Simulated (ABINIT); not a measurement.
# Which phonons couple to the electrons of Al

Aluminum (Al), cubic, space group Fm3̄m (No. 225); a = 3.981 Å. Computed with LDA in ABINIT: phonons by linear response on 4 × 4 × 4 wavevectors, at the computed lattice constants.

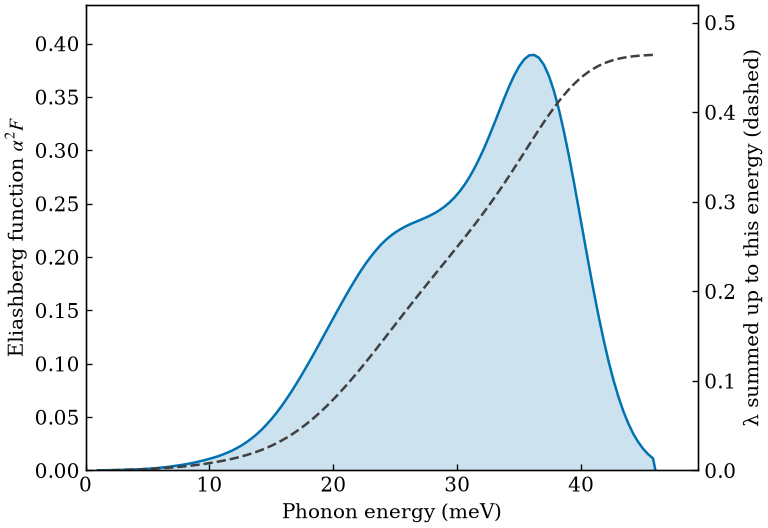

α²F counts the phonons at each energy, weighted by how strongly they scatter electrons at the Fermi level; λ is twice the integral of α²F(ω)/ω. The dashed line ends at λ = 0.45. Phonons under 29.0 meV supply half of it. The logarithmic mean of the phonon energies, weighted by the coupling, is 26.9 meV. With μ* = 0.1 for the Coulomb repulsion the Allen–Dynes formula turns these numbers into a superconducting transition near 2 K, an estimate that depends strongly on λ and μ*. The measured transition lies at 1.18 K.

Measured cost of this study's runs, whether or not they are used above (ABINIT, LDA, Al, 1 atom, cutoff 16 Ha), all on 2 MPI ranks of Intel Xeon Platinum 8259CL at 2.50GHz (Skylake/Cascade Lake), shared host:

| run | k-mesh | q-mesh | wall time |
| --- | --- | --- | --- |
| single point | 12×12×12 | – | 4.3 s |
| phonons by linear response | 12×12×12 | 4×4×4 | 8.2 min |
| electron-phonon coupling | 24×24×24 | 4×4×4 | 1.7 min |

Each time is that of one step. Some steps read the files of earlier runs, which need not all be listed here.
